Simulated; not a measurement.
## Run report: CrTe2, geometry relaxation (part 1 of 3)

CrTe2 (P-3m1, 6 atoms in the cell), computed with DFT, PBE, dispersion d3bj, plane waves, PAW, Ueff = 3.7 eV on Cr d, spin-polarised.

The structure derives from a Materials Project entry.

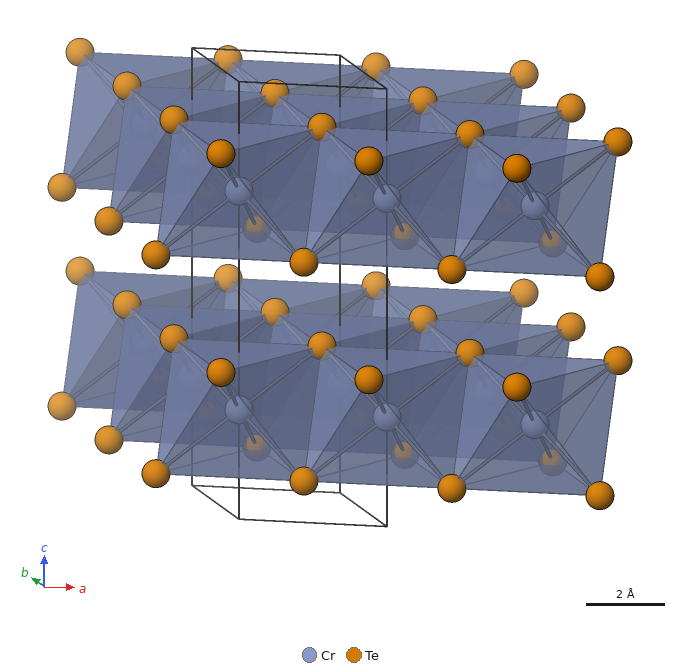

Fig. 1: The input geometry (polyhedral view of the cell of the calculation, repeated 2 × 2 × 1, seen slightly off an axis; polyhedra are completed across the faces of the cell).

Input
```yaml
crystal:
  lattice:
    - [3.9186869936, 0.0, 0.0]
    - [-1.9593434968, 3.3936824859, 0.0]
    - [0.0, 0.0, 11.6648672692]
  atoms:
    - { symbol: Cr, position: [0.0, 0.0, 0.25], spin: 3.9 }
    - { symbol: Te, position: [0.3333333333, 0.6666666667, 0.1186994708] }
    - { symbol: Te, position: [0.6666666667, 0.3333333333, 0.3813005292] }
    - { symbol: Cr, position: [0.0, 0.0, 0.75], spin: -3.9 }
    - { symbol: Te, position: [0.3333333333, 0.6666666667, 0.6186994708] }
    - { symbol: Te, position: [0.6666666667, 0.3333333333, 0.8813005292] }
basis:
  ecutwfc: 300
  ecutrho_ratio: 4
kpoints:
  mp_grid: { grid: [6, 6, 2] }
hamiltonian:
  xc: pbe
  hubbard: { sites: [{ species: Cr, l: d, u_eff: 3.7 }] }
  dispersion: d3bj
scf:
  occupations: { method: gaussian, width: 0.05 }
  lower_state_search: "off"
output:
  forces: true
  stress: true
  eigenvalues: true
  populations: true
magnetization:
  spin_polarized: true
relax:
  f_tol: 0.01
  max_steps: 30
  cell: { stress_tol: 0.05 }
checkpoint:
  read: start.run
  write: ck
  compress: false
  write_wavefunctions: false
  write_every: 100000
```

Launch command:
```bash
dft run input.yaml --threads 2 --pin off --max-ram 5120MiB --backend cpu --events-out ev --progress --plain --runs-dir out
```

Log
```
Warning: basis.ecutwfc = 300 eV is below the records' recommended 420 eV, and the density's cutoff is lower with it unless basis.ecutrho_ratio is high enough to keep the records' density cutoff: compare with a run at a higher cutoff
Warning: basis.ecutrho_ratio = 4 (ecutrho = 1200 eV) is below the records' recommended 1680 eV
Warning: checkpoint.read: spin seed differs: saved f7784ebddb77…, current 0ebc015bb9db…; the loaded state replaces the seed-built initial guess (but the starting_ns of a DFT+U solve that opens without the state's occupation matrices), so the run may converge into the producing seed's basin, or, where the symmetry group that follows from this deck's starting moments and starting_ns does not hold the saved magnetisation, lose that magnetisation at its first build. Where atoms have moved since the state was saved, this difference can also decide whether moments are moved with them. A self-consistent run of this deck without the state starts from its starting moments and, under a DFT+U term, its starting_ns
Cr: projections on atomic orbitals take those of the free atom [Ne] 3s2 3p6 3d5 4s1, of charge +0.00 (hamiltonian.pseudopotentials.projection_atoms); the dataset's partial waves leave at most 7.0e-7 of an orbital's norm unspanned inside its sphere
Te: projections on atomic orbitals take those of the free atom [Kr] 4d10 5s2 5p4, of charge +0.00 (hamiltonian.pseudopotentials.projection_atoms); the dataset's partial waves leave at most 7.8e-6 of an orbital's norm unspanned inside its sphere
Engine: dft, aarch64-unknown-linux-gnu
Pseudopotentials: kind: paw
Pseudopotential: Cr, paw, valence charge 14, recommended cutoff 420 eV (normal), Cr.paw
Pseudopotential: Te, paw, valence charge 16, recommended cutoff 420 eV (normal), Te.paw
Functional definition: PBE
  parameter kappa = 0.804
  parameter beta = 0.06672455060314922
  exchange = pbe_x(kappa = kappa, mu = beta*pi^2/3)
  correlation = pbe_c(beta = beta)
Crystal: 6 atoms, lattice volume = 155.128 Å³
Basis set: ecut = 300 eV, 1833 PW (Γ), exchange–correlation on 48×48×144 points (8 copies of the dense FFT grid, shifted against one another)
Bands: 60, of which v1, the nominal top of the filled ones, is band 46 counted from 1 (45 counted from 0)
Symmetry: 12 space group operations
Space group: P-3m1 (ITA 164), of the structure as read, at distance tolerance 5.4e-5 Å
Magnetic group: BNS 164.90 (UNI 1320), of the structure as read, at distance tolerance 5.4e-5 Å
k-points: 14 of 72
Non-local potential: Cr, projectors of the file, l = 0: 3, l = 1: 2, l = 2: 3, l = 3: 1
Non-local potential: Te, projectors of the file, l = 0: 2, l = 1: 2, l = 2: 2, l = 3: 2
PAW form: soft (Blöchl's): semilocal exchange-correlation on the pseudo side does not see the compensation charge
PAW one-centre angular grid: Cr, 590 points (default); XC on 64 Gauss nodes
PAW one-centre angular grid: Te, 590 points (default); XC on 64 Gauss nodes
Initial density: read from a saved state, or passed on in memory by an earlier SCF of this step, an earlier step, the calling program or the single point that the run made first
Stability of the state it starts from, as read at its close in the collinear treatment: not read negative (Ritz values of 1 − χ₀K, real part plus size of imaginary part, from 0.53 to 0.79, by its mixing steps under the symmetry group of the SCF that read it); its run was given moments
Starting moments: Σ|m| = 7.8 μB on 2 of 6 sites; this step starts from the density that it was given
Initial wavefunctions: pseudopotential atomic-orbital guess
Functional: x = pbe(κ = 0.804, μ = 0.2195149727645171), c = pbe(β = 0.06672455060314922)
the translation (0, 0, 0.5) carries every atom to within crystal.symmetry.tolerance of an atom of its element with the starting moment reversed, but both spin channels are solved: the run starts from a saved state that isn't shown to keep it, or this solve from the single point that its walk made first
iter 1 solved again at ethr=6.40e-6 eV; its pass at ethr=3.10e-3 eV (dr2=5.89e-3 eV) is discarded
SCF iter   1: F=—  HF=-34674.568539 eV  |F-HF|=—  |Δ(HF+E_count)|=         —  Δρ=1.41e-3 (↑1.41e-3 ↓1.41e-3)  dr2=6.87e-3  dr2_m=2.11e-3  M=-0.000 μB ∫|m|=9.510 μB  β_m=0.30  ethr=6.40e-6  ⟨swp⟩=2.8  Hψ=8827  notcnv=0
preconditioner: auto → Resta (q_TF=auto, 2.501 Å⁻¹)  ε∞=5.1  [insulator: Δε(μ)=0.080 eV  Ē_g=8.813 eV  σ=0.050 eV  W_gap=0.72  n_scr=50 (ndim 8)  ℏωp=17.9 eV  f_vac=0.011  D(μ)=2.31/eV (n_scr^D=6)  ε∞_Penn≈5.1]
spin=Collinear: Resta preconditioning applied to the charge; magnetization (m = ρ↑ − ρ↓) channel mixes plain (no charge-response kernel on spin).
SCF iter   2: F=—  HF=-34674.569831 eV  |F-HF|=—  |Δ(HF+E_count)|=   1.29e-3  Δρ=1.10e-3 (↑1.10e-3 ↓1.10e-3)  dr2=2.21e-3  dr2_m=1.36e-3  M=-0.000 μB ∫|m|=9.485 μB  β_m=0.56  ethr=6.40e-6  ⟨swp⟩=1.1  Hψ=1682  notcnv=0
SCF iter   3: F=—  HF=-34674.572365 eV  |F-HF|=—  |Δ(HF+E_count)|=   2.53e-3  Δρ=5.40e-4 (↑5.40e-4 ↓5.40e-4)  dr2=7.26e-4  dr2_m=2.60e-4  M=-0.000 μB ∫|m|=9.453 μB  β_m=0.57  ethr=2.41e-6  ⟨swp⟩=2.0  Hψ=2886  notcnv=0
SCF iter   4: F=—  HF=-34674.573027 eV  |F-HF|=—  |Δ(HF+E_count)|=   6.62e-4  Δρ=2.66e-4 (↑2.66e-4 ↓2.66e-4)  dr2=1.80e-4  dr2_m=7.76e-5  M=-0.000 μB ∫|m|=9.420 μB  β_m=0.72  ethr=7.89e-7  ⟨swp⟩=2.0  Hψ=2814  notcnv=0
SCF iter   5: F=—  HF=-34674.573125 eV  |F-HF|=—  |Δ(HF+E_count)|=   9.77e-5  Δρ=9.28e-5 (↑9.28e-5 ↓9.23e-5)  dr2=9.87e-6  dr2_m=1.05e-5  M=-0.000 μB ∫|m|=9.407 μB  β_m=0.86  ethr=1.96e-7  ⟨swp⟩=2.0  Hψ=2066  notcnv=0
SCF iter   6: F=—  HF=-34674.573131 eV  |F-HF|=—  |Δ(HF+E_count)|=   6.02e-6  Δρ=2.33e-5 (↑2.09e-5 ↓2.33e-5)  dr2=5.61e-7  dr2_m=5.62e-7  M=0.000 μB ∫|m|=9.401 μB  β_m=0.93  ethr=1.07e-8  ⟨swp⟩=2.0  Hψ=2926  notcnv=0
SCF iter   7: F=—  HF=-34674.573132 eV  |F-HF|=—  |Δ(HF+E_count)|=   7.21e-7  Δρ=1.37e-5 (↑1.37e-5 ↓6.11e-6)  dr2=6.12e-7  dr2_m=5.96e-8  M=-0.000 μB ∫|m|=9.399 μB  β_m=0.97  ethr=1.09e-10  ⟨swp⟩=6.8  Hψ=6652  notcnv=0
SCF iter   8: F=—  HF=-34674.573132 eV  |F-HF|=—  |Δ(HF+E_count)|=   1.14e-8  Δρ=9.91e-6 (↑3.62e-6 ↓9.91e-6)  dr2=5.03e-7  dr2_m=2.41e-8  M=0.000 μB ∫|m|=9.399 μB  β_m=0.72  ethr=6.10e-10  ⟨swp⟩=2.0  Hψ=2420  notcnv=0
SCF iter   9: F=-34674.573132 eV  HF=-34674.573132 eV  |F-HF|=1.86e-9  |Δ(HF+E_count)|=   4.45e-8  Δρ=7.35e-7 (↑6.88e-7 ↓7.35e-7)  dr2=4.48e-9  dr2_m=1.47e-10  M=-0.000 μB ∫|m|=9.399 μB  ethr=1.09e-10  ⟨swp⟩=2.8  Hψ=4939  notcnv=0
SCF 1 converged in 9 iterations: F = -34674.573132 eV  dr2 = 4.48e-9
  greatest PAW one-centre occupation: 1.000 electrons in one spin orbital (limit 2), on the Cr atom at site 3 (counted from 0), in its partial waves of l = 0
relax step   1: F+E_penalty+E_count = -34674.57313161 eV  Δ(F+E_penalty+E_count) = +0.000e0 eV  max|allowed force component| = 2.193e-1 eV/Å  Δτ_max = 0.0000 Å  P = +0.359 GPa  Ω = 155.128 Å³  (9 SCF iters, dr2 threshold 1.00e-7 eV, accepted)
Crystal: 6 atoms, lattice volume = 146.439 Å³
Basis set: ecut = 300 eV, 1783 PW (Γ), exchange–correlation on 48×48×144 points (8 copies of the dense FFT grid, shifted against one another)
Initial density: handed on by an earlier stage of this run
Initial wavefunctions: those handed on with the density
the translation (0, 0, 0.5) carries every atom to within crystal.symmetry.tolerance of an atom of its element with the starting moment reversed, but both spin channels are solved: the run starts from a saved state that isn't shown to keep it, or this solve from the single point that its walk made first
iter 1 solved again at ethr=3.15e-5 eV; its pass at ethr=3.10e-3 eV (dr2=2.90e-2 eV) is discarded
SCF iter   1: F=—  HF=-34674.766948 eV  |F-HF|=—  |Δ(HF+E_count)|=         —  Δρ=4.40e-3 (↑4.40e-3 ↓4.40e-3)  dr2=2.75e-2  dr2_m=1.58e-2  M=-0.000 μB ∫|m|=9.409 μB  β_m=0.30  ethr=3.15e-5  ⟨swp⟩=3.0  Hψ=8224  notcnv=0
preconditioner: auto → Resta (q_TF=auto, 2.525 Å⁻¹)  ε∞=5.3  [insulator: Δε(μ)=0.106 eV  Ē_g=8.899 eV  σ=0.050 eV  W_gap=0.79  n_scr=50 (ndim 8)  ℏωp=18.4 eV  f_vac=0.001  D(μ)=3.88/eV (n_scr^D=36)  ε∞_Penn≈5.3]
spin=Collinear: Resta preconditioning applied to the charge; magnetization (m = ρ↑ − ρ↓) channel mixes plain (no charge-response kernel on spin).
SCF iter   2: F=—  HF=-34674.776934 eV  |F-HF|=—  |Δ(HF+E_count)|=   9.99e-3  Δρ=3.06e-3 (↑3.06e-3 ↓3.06e-3)  dr2=1.61e-2  dr2_m=7.78e-3  M=0.000 μB ∫|m|=9.428 μB  β_m=0.59  ethr=2.99e-5  ⟨swp⟩=2.0  Hψ=2232  notcnv=0
SCF iter   3: F=—  HF=-34674.796939 eV  |F-HF|=—  |Δ(HF+E_count)|=   2.00e-2  Δρ=2.69e-3 (↑2.69e-3 ↓2.69e-3)  dr2=1.61e-2  dr2_m=5.82e-3  M=-0.000 μB ∫|m|=9.555 μB  β_m=0.51  ethr=1.75e-5  ⟨swp⟩=2.0  Hψ=2558  notcnv=0
SCF iter   4: F=—  HF=-34674.798470 eV  |F-HF|=—  |Δ(HF+E_count)|=   1.53e-3  Δρ=8.89e-4 (↑8.89e-4 ↓8.88e-4)  dr2=1.24e-3  dr2_m=8.10e-4  M=0.000 μB ∫|m|=9.586 μB  β_m=0.76  ethr=1.75e-5  ⟨swp⟩=2.0  Hψ=3150  notcnv=0
SCF iter   5: F=—  HF=-34674.799167 eV  |F-HF|=—  |Δ(HF+E_count)|=   6.97e-4  Δρ=1.71e-4 (↑1.70e-4 ↓1.71e-4)  dr2=4.68e-5  dr2_m=2.99e-5  M=-0.000 μB ∫|m|=9.615 μB  β_m=0.82  ethr=1.35e-6  ⟨swp⟩=2.0  Hψ=2090  notcnv=0
SCF iter   6: F=—  HF=-34674.799232 eV  |F-HF|=—  |Δ(HF+E_count)|=   6.50e-5  Δρ=5.02e-5 (↑4.73e-5 ↓5.02e-5)  dr2=1.10e-5  dr2_m=7.03e-7  M=0.000 μB ∫|m|=9.622 μB  β_m=0.91  ethr=5.08e-8  ⟨swp⟩=2.0  Hψ=2958  notcnv=0
SCF iter   7: F=—  HF=-34674.799233 eV  |F-HF|=—  |Δ(HF+E_count)|=   7.77e-7  Δρ=1.64e-5 (↑5.56e-6 ↓1.64e-5)  dr2=1.03e-6  dr2_m=8.53e-8  M=-0.000 μB ∫|m|=9.624 μB  β_m=0.87  ethr=1.20e-8  ⟨swp⟩=2.0  Hψ=1971  notcnv=0
SCF iter   8: F=—  HF=-34674.799233 eV  |F-HF|=—  |Δ(HF+E_count)|=   1.14e-7  Δρ=1.79e-5 (↑1.79e-5 ↓4.70e-6)  dr2=1.41e-6  dr2_m=8.02e-8  M=0.000 μB ∫|m|=9.624 μB  β_m=0.87  ethr=6.52e-10  ⟨swp⟩=6.2  Hψ=6234  notcnv=0
SCF iter   9: F=-34674.799233 eV  HF=-34674.799233 eV  |F-HF|=4.40e-8  |Δ(HF+E_count)|=   1.11e-7  Δρ=3.55e-6 (↑3.55e-6 ↓1.10e-6)  dr2=5.00e-8  dr2_m=2.88e-9  M=0.000 μB ∫|m|=9.624 μB  ethr=6.52e-10  ⟨swp⟩=2.3  Hψ=4795  notcnv=0
SCF 2 converged in 9 iterations: F = -34674.799233 eV  dr2 = 5.00e-8
  greatest PAW one-centre occupation: 1.000 electrons in one spin orbital (limit 2), on the Cr atom at site 0 (counted from 0), in its partial waves of l = 0
relax step   2: F+E_penalty+E_count = -34674.79923261 eV  Δ(F+E_penalty+E_count) = -2.261e-1 eV  max|allowed force component| = 4.884e-1 eV/Å  Δτ_max = 0.1516 Å  P = +4.971 GPa  Ω = 146.439 Å³  energy of the carried Pulay correction = +4.087e-1 eV  (9 SCF iters, dr2 threshold 6.00e-7 eV, rejected (line search))
[... from here on the SCF iterations and repeated set-up lines of each step are left out, up to the last step ...]
SCF 3 converged in 13 iterations: F = -34674.588475 eV  dr2 = 2.02e-11
relax step   3: F+E_penalty+E_count = -34674.58847482 eV  Δ(F+E_penalty+E_count) = -1.534e-2 eV  max|allowed force component| = 7.809e-3 eV/Å  Δτ_max = 0.0414 Å  P = -0.434 GPa  Ω = 155.265 Å³  energy of the carried Pulay correction = -6.217e-3 eV  (13 SCF iters, accepted)
SCF 4 converged in 6 iterations: F = -34674.631159 eV  dr2 = 4.31e-8
relax step   4: F+E_penalty+E_count = -34674.63115924 eV  Δ(F+E_penalty+E_count) = -4.268e-2 eV  max|allowed force component| = 5.009e-3 eV/Å  Δτ_max = 0.0086 Å  P = -0.073 GPa  Ω = 154.541 Å³  energy of the carried Pulay correction = +2.690e-2 eV  (6 SCF iters, dr2 threshold 6.00e-7 eV, accepted)
SCF 5 converged in 5 iterations: F = -34674.640998 eV  dr2 = 1.00e-7
relax step   5: F+E_penalty+E_count = -34674.64099839 eV  Δ(F+E_penalty+E_count) = -9.839e-3 eV  max|allowed force component| = 1.112e-2 eV/Å  Δτ_max = 0.0039 Å  P = -0.003 GPa  Ω = 154.330 Å³  energy of the carried Pulay correction = +3.657e-2 eV  (5 SCF iters, dr2 threshold 1.38e-7 eV, accepted)
SCF 6 converged in 7 iterations: F = -34674.639008 eV  dr2 = 1.71e-10
relax step   6: F+E_penalty+E_count = -34674.63900776 eV  Δ(F+E_penalty+E_count) = +1.991e-3 eV  max|allowed force component| = 1.555e-4 eV/Å  Δτ_max = 0.0021 Å  P = +0.006 GPa  Ω = 154.376 Å³  energy of the carried Pulay correction = +3.446e-2 eV  (7 SCF iters, dr2 threshold 2.31e-8 eV, accepted)
SCF 7 converged in 9 iterations: F = -34674.632860 eV  dr2 = 2.68e-11
relax step   7: F+E_penalty+E_count = -34674.63286010 eV  Δ(F+E_penalty+E_count) = +6.148e-3 eV  max|allowed force component| = 3.104e-5 eV/Å  Δτ_max = 0.0000 Å  P = -0.187 GPa  Ω = 154.376 Å³  stress off target by 1.38e0 GPa  SCF on the basis re-selected at this cell (its energy is not comparable with the rows above)  (9 SCF iters)
SCF 8 converged in 5 iterations: F = -34674.674970 eV  dr2 = 1.94e-7
relax step   8: F+E_penalty+E_count = -34674.67497020 eV  Δ(F+E_penalty+E_count) = -4.211e-2 eV  max|allowed force component| = 8.095e-3 eV/Å  Δτ_max = 0.0037 Å  P = +0.201 GPa  Ω = 153.638 Å³  energy of the carried Pulay correction = +3.243e-2 eV  (5 SCF iters, dr2 threshold 6.00e-7 eV, accepted)
SCF 9 converged in 5 iterations: F = -34674.648880 eV  dr2 = 7.04e-8
relax step   9: F+E_penalty+E_count = -34674.64888015 eV  Δ(F+E_penalty+E_count) = +2.609e-2 eV  max|allowed force component| = 4.612e-3 eV/Å  Δτ_max = 0.0040 Å  P = -0.111 GPa  Ω = 154.221 Å³  energy of the carried Pulay correction = +6.044e-3 eV  (5 SCF iters, dr2 threshold 1.80e-7 eV, accepted)
SCF 10 converged in 5 iterations: F = -34674.660213 eV  dr2 = 6.85e-9
relax step  10: F+E_penalty+E_count = -34674.66021308 eV  Δ(F+E_penalty+E_count) = -1.133e-2 eV  max|allowed force component| = 5.074e-3 eV/Å  Δτ_max = 0.0008 Å  P = +0.035 GPa  Ω = 153.972 Å³  energy of the carried Pulay correction = +1.729e-2 eV  (5 SCF iters, dr2 threshold 4.68e-8 eV, accepted)
SCF 11 converged in 8 iterations: F = -34674.645362 eV  dr2 = 1.36e-11
relax step  11: F+E_penalty+E_count = -34674.64536162 eV  Δ(F+E_penalty+E_count) = +1.485e-2 eV  max|allowed force component| = 6.042e-3 eV/Å  Δτ_max = 0.0000 Å  P = -0.047 GPa  Ω = 153.972 Å³  stress off target by 7.84e-1 GPa  SCF on the basis re-selected at this cell (its energy is not comparable with the rows above)  (8 SCF iters)
SCF 12 converged in 5 iterations: F = -34674.652841 eV  dr2 = 2.77e-7
relax step  12: F+E_penalty+E_count = -34674.65284108 eV  Δ(F+E_penalty+E_count) = -7.479e-3 eV  max|allowed force component| = 6.107e-3 eV/Å  Δτ_max = 0.0003 Å  P = +0.004 GPa  Ω = 153.880 Å³  energy of the carried Pulay correction = +4.102e-3 eV  (5 SCF iters, dr2 threshold 6.00e-7 eV, accepted)
SCF 13 converged in 6 iterations: F = -34674.653638 eV  dr2 = 9.78e-9
relax step  13: F+E_penalty+E_count = -34674.65363839 eV  Δ(F+E_penalty+E_count) = -7.973e-4 eV  max|allowed force component| = 6.303e-4 eV/Å  Δτ_max = 0.0009 Å  P = +0.002 GPa  Ω = 153.864 Å³  energy of the carried Pulay correction = +4.837e-3 eV  (6 SCF iters, dr2 threshold 1.77e-8 eV, accepted)
SCF 14 converged in 8 iterations: F = -34674.646628 eV  dr2 = 3.45e-11
relax step  14: F+E_penalty+E_count = -34674.64662795 eV  Δ(F+E_penalty+E_count) = +7.010e-3 eV  max|allowed force component| = 1.358e-3 eV/Å  Δτ_max = 0.0000 Å  P = -0.012 GPa  Ω = 153.864 Å³  stress off target by 4.51e-1 GPa  SCF on the basis re-selected at this cell (its energy is not comparable with the rows above)  (8 SCF iters)
SCF 15 converged in 5 iterations: F = -34674.647870 eV  dr2 = 1.08e-7
relax step  15: F+E_penalty+E_count = -34674.64786957 eV  Δ(F+E_penalty+E_count) = -1.242e-3 eV  max|allowed force component| = 3.223e-3 eV/Å  Δτ_max = 0.0001 Å  P = -0.001 GPa  Ω = 153.856 Å³  energy of the carried Pulay correction = -5.616e-5 eV  (5 SCF iters, dr2 threshold 5.09e-7 eV, accepted)
SCF 16 converged in 9 iterations: F = -34674.654339 eV  dr2 = 7.55e-12
relax step  16: F+E_penalty+E_count = -34674.65433873 eV  Δ(F+E_penalty+E_count) = -6.469e-3 eV  max|allowed force component| = 4.118e-3 eV/Å  Δτ_max = 0.0000 Å  P = +0.007 GPa  Ω = 153.856 Å³  stress off target by 2.88e-1 GPa  SCF on the basis re-selected at this cell (its energy is not comparable with the rows above)  (9 SCF iters)
SCF 17 converged in 5 iterations: F = -34674.654382 eV  dr2 = 8.06e-8
relax step  17: F+E_penalty+E_count = -34674.65438228 eV  Δ(F+E_penalty+E_count) = -4.355e-5 eV  max|allowed force component| = 3.410e-3 eV/Å  Δτ_max = 0.0009 Å  P = -0.001 GPa  Ω = 153.863 Å³  energy of the carried Pulay correction = -6.731e-4 eV  (5 SCF iters, dr2 threshold 2.07e-7 eV, accepted)
SCF 18 converged in 9 iterations: F = -34674.650257 eV  dr2 = 5.86e-13
relax step  18: F+E_penalty+E_count = -34674.65025651 eV  Δ(F+E_penalty+E_count) = +4.126e-3 eV  max|allowed force component| = 3.516e-3 eV/Å  Δτ_max = 0.0000 Å  P = +0.010 GPa  Ω = 153.863 Å³  stress off target by 2.27e-1 GPa  SCF on the basis re-selected at this cell (its energy is not comparable with the rows above)  (9 SCF iters)
SCF 19 converged in 6 iterations: F = -34674.653521 eV  dr2 = 3.45e-9
```

Run time: the run behind this (6 atoms in its input) took 2.9 min (wall time) on 2 threads of Arm Neoverse V1, with a peak memory of 0.55 GiB. The host was shared, so the time is rough. The program was a development build.
